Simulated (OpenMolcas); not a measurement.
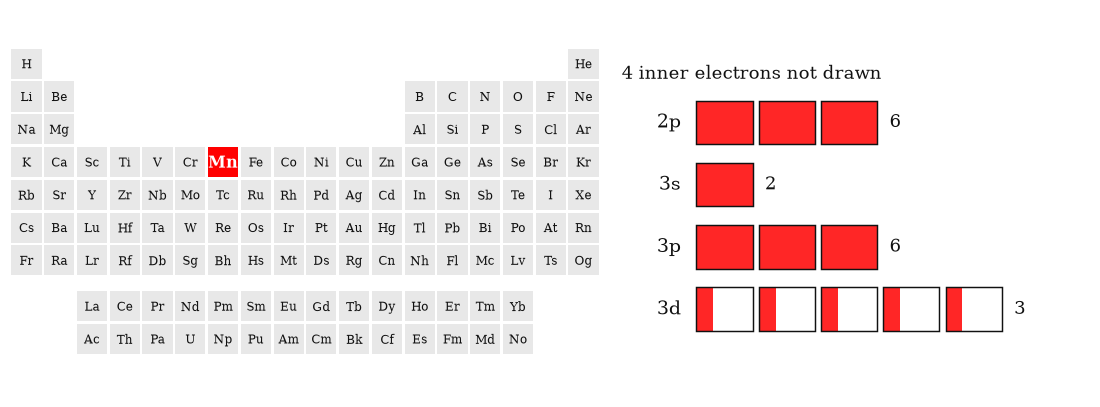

**Figure 1.** Left, the place of manganese in the periodic table; right, the outer shells of the leading configuration of the lowest level: a box for each of the 2l + 1 orbitals, shaded by the share of the shell that is filled, with the electron count at the right.

**Multiconfigurational calculation: Mn⁴⁺ (part 1 of 2)**

Mn⁴⁺, among 6 point charges of −2.2 e at 1.96 Å, tetragonal octahedron (D4h), axial distortion 1.13, whose field is part of the energies. Computed at this level: state-averaged CASSCF, active space 3 electrons in the shell 3d, basis ANO-RCC-VDZP, DKH2 scalar Hamiltonian, spin-orbit coupling by RASSI with atomic mean-field integrals (OpenMolcas).

The program's output (extracts):
```
--- SEWARD ---
Basis set label: MN.ANO-RCC...5S4P2D1F.

      Electronic valence basis set:
      ------------------
      Associated Effective Charge  25.000000 au
      Associated Actual Charge     25.000000 au
      Nuclear Model: Point charge

      Shell  nPrim  nBasis  Cartesian Spherical Contaminant
         s      21       5        X
         p      15       4        X
         d      10       2                 X
         f       6       1                 X
                  Relativistic Douglas-Kroll-Hess integrals:
                    - DKH order of Hamiltonian: 2
                    - DKH order of Properties : 0
                  Atomic mean-field integrals
--- RASSCF ---
Wave function specifications:
      -----------------------------

      Number of closed shell electrons          18
      Number of electrons in active shells       3
      Max number of holes in RAS1 space          0
      Max nr of electrons in RAS3 space          0
      Number of inactive orbitals                9
      Number of active orbitals                  5
      Number of secondary orbitals              20
      Spin quantum number                      1.5
      State symmetry                             1
Orbital specifications:
      -----------------------

      Symmetry species                           1   2
                                                ag  au
      Frozen orbitals                            0   0
      Inactive orbitals                          3   6
      Active orbitals                            5   0
      RAS1 orbitals                              0   0
      RAS2 orbitals                              5   0
      RAS3 orbitals                              0   0
      Secondary orbitals                         7  13
      Deleted orbitals                           0   0
      Number of basis functions                 15  19
      Number of CSFs                            10
      Number of root(s) required                10
      Iter CI   SX   CI       RASSCF       Energy    max ROT     max BLB   max BLB  Level Ln srch  Step   QN
          iter iter root      energy       change     param      element    value   shift minimum  type update
 Nr of preliminary CI iterations:   1
      Total energies have been shifted. Add                -1000.00 au
        1   1    6    0  -166.82736942    0.00E+00  -2.44E-01*   5  11 2 -5.96E-01*  0.00   0.00    SX    NO
        2   1    6    0  -167.22045810   -3.93E-01*  3.96E-02    6  12 2  2.12E-01*  0.06   0.00    SX    NO
        3   1    6    0  -167.23396905   -1.35E-02*  2.53E-02    5  11 2 -3.97E-02*  0.00   0.00    SX    NO
        4   1    6    0  -167.23555620   -1.59E-03* -1.09E-02    6  12 2  2.14E-02*  0.01   0.00    SX    NO
        5   1    5    0  -167.23587001   -3.14E-04* -3.42E-03    4  10 2 -9.31E-03*  0.00   0.69    QN   YES
        6   1    4    0  -167.23595235   -8.23E-05* -2.20E-04    4  10 2 -1.02E-04*  0.00   1.01    QN   YES
        7   1    4    0  -167.23595236   -1.33E-08*  2.51E-04    6  10 1  6.76E-05   0.00   0.59    SX   YES
        8   1    4    0  -167.23595236    1.17E-09  -1.89E-04    6  10 1 -7.37E-05   0.00   0.49    SX   YES
      Convergence after  8 iterations
        9   1    4    0  -167.23595238   -1.36E-08* -1.89E-04    6  10 1  3.25E-05   0.00   0.49    SX   YES
      Natural orbitals and occupation numbers for root  1
      sym 1:   1.000000   1.000000  -0.000000   1.000000  -0.000000
      Natural orbitals and occupation numbers for root  2
      sym 1:   1.000000   0.114944   0.885056   0.885056   0.114944
      Natural orbitals and occupation numbers for root  3
      sym 1:   0.885056   1.000000   0.114944   0.114944   0.885056
::    RASSCF root number  1 Total energy:  -1167.27738923
::    RASSCF root number  2 Total energy:  -1167.26823625
::    RASSCF root number  3 Total energy:  -1167.26823625
::    RASSCF root number  4 Total energy:  -1167.26370341
::    RASSCF root number  5 Total energy:  -1167.25640758
::    RASSCF root number  6 Total energy:  -1167.25637749
::    RASSCF root number  7 Total energy:  -1167.25637749
::    RASSCF root number  8 Total energy:  -1167.18052805
::    RASSCF root number  9 Total energy:  -1167.16613401
::    RASSCF root number 10 Total energy:  -1167.16613401
--- RASSCF ---
Wave function specifications:
      -----------------------------

      Number of closed shell electrons          18
      Number of electrons in active shells       3
      Max number of holes in RAS1 space          0
      Max nr of electrons in RAS3 space          0
      Number of inactive orbitals                9
      Number of active orbitals                  5
      Number of secondary orbitals              20
      Spin quantum number                      0.5
      State symmetry                             1
Orbital specifications:
      -----------------------

      Symmetry species                           1   2
                                                ag  au
      Frozen orbitals                            0   0
      Inactive orbitals                          3   6
      Active orbitals                            5   0
      RAS1 orbitals                              0   0
      RAS2 orbitals                              5   0
      RAS3 orbitals                              0   0
      Secondary orbitals                         7  13
      Deleted orbitals                           0   0
      Number of basis functions                 15  19
      Number of CSFs                            40
      Number of root(s) required                40
      Iter CI   SX   CI       RASSCF       Energy    max ROT     max BLB   max BLB  Level Ln srch  Step   QN
          iter iter root      energy       change     param      element    value   shift minimum  type update
 Nr of preliminary CI iterations:   1
      Total energies have been shifted. Add                -1000.00 au
        1   1    5    0  -167.10251184    0.00E+00  -1.16E-02    6  13 1 -9.37E-03*  0.00   0.00    SX    NO
        2   1    5    0  -167.10316962   -6.58E-04*  3.66E-03    5  11 2 -1.18E-02*  0.00   0.00    SX    NO
        3   1    5    0  -167.10324708   -7.75E-05*  1.75E-03    5  11 2  4.55E-03*  0.00   0.00    SX    NO
        4   1    5    0  -167.10326228   -1.52E-05*  7.80E-04    5  11 2 -2.09E-03*  0.00   0.00    SX    NO
        5   1    5    0  -167.10326536   -3.08E-06* -2.41E-04    6  10 2  9.37E-04*  0.00   0.69    QN   YES
        6   1    3    0  -167.10326614   -7.82E-07* -2.49E-05    6  10 1  6.93E-06   0.00   1.00    QN   YES
        7   1    3    0  -167.10326614   -8.34E-11  -1.14E-05    6  10 1 -5.83E-06   0.00   0.55    QN   YES
      Convergence after  7 iterations
        8   1    3    0  -167.10326614   -1.88E-10  -1.14E-05    6   9 1 -1.03E-08   0.00   0.55    QN   YES
      Natural orbitals and occupation numbers for root  1
      sym 1:   0.894914   0.894914   0.165139   0.706184   0.338849
      Natural orbitals and occupation numbers for root  2
      sym 1:   0.991230   0.711601   0.467980   0.640772   0.188417
      Natural orbitals and occupation numbers for root  3
      sym 1:   0.640772   0.991230   0.188417   0.711601   0.467980
::    RASSCF root number  1 Total energy:  -1167.17864067
::    RASSCF root number  2 Total energy:  -1167.17674841
::    RASSCF root number  3 Total energy:  -1167.17674841
::    RASSCF root number  4 Total energy:  -1167.17607632
::    RASSCF root number  5 Total energy:  -1167.17320154
::    RASSCF root number  6 Total energy:  -1167.17208159
::    RASSCF root number  7 Total energy:  -1167.16967999
::    RASSCF root number  8 Total energy:  -1167.16941922
::    RASSCF root number  9 Total energy:  -1167.16941922
::    RASSCF root number 10 Total energy:  -1167.15261524
::    RASSCF root number 11 Total energy:  -1167.15261524
::    RASSCF root number 12 Total energy:  -1167.15159882
::    RASSCF root number 13 Total energy:  -1167.14989646
::    RASSCF root number 14 Total energy:  -1167.14458755
::    RASSCF root number 15 Total energy:  -1167.14267116
::    RASSCF root number 16 Total energy:  -1167.14267116
::    RASSCF root number 17 Total energy:  -1167.13762919
::    RASSCF root number 18 Total energy:  -1167.13762919
::    RASSCF root number 19 Total energy:  -1167.13717588
::    RASSCF root number 20 Total energy:  -1167.13465808
::    RASSCF root number 21 Total energy:  -1167.13332804
::    RASSCF root number 22 Total energy:  -1167.13296252
::    RASSCF root number 23 Total energy:  -1167.13296252
::    RASSCF root number 24 Total energy:  -1167.12890395
::    RASSCF root number 25 Total energy:  -1167.12869993
::    RASSCF root number 26 Total energy:  -1167.11966463
::    RASSCF root number 27 Total energy:  -1167.11966463
::    RASSCF root number 28 Total energy:  -1167.11472369
::    RASSCF root number 29 Total energy:  -1167.05199294
::    RASSCF root number 30 Total energy:  -1167.05186838
```

(Continued in part 2.) Outcome of the run: converged.

Cost: the OpenMolcas run behind this took 5.7 s of wall time on one thread of AMD EPYC 9R45 (Zen 5). Launch command: `OMP_NUM_THREADS=1 MOLCAS_MEM=1689 MOLCAS_PROJECT=a pymolcas a.inp > a.log`. The host was shared with other jobs, which can slow a run.
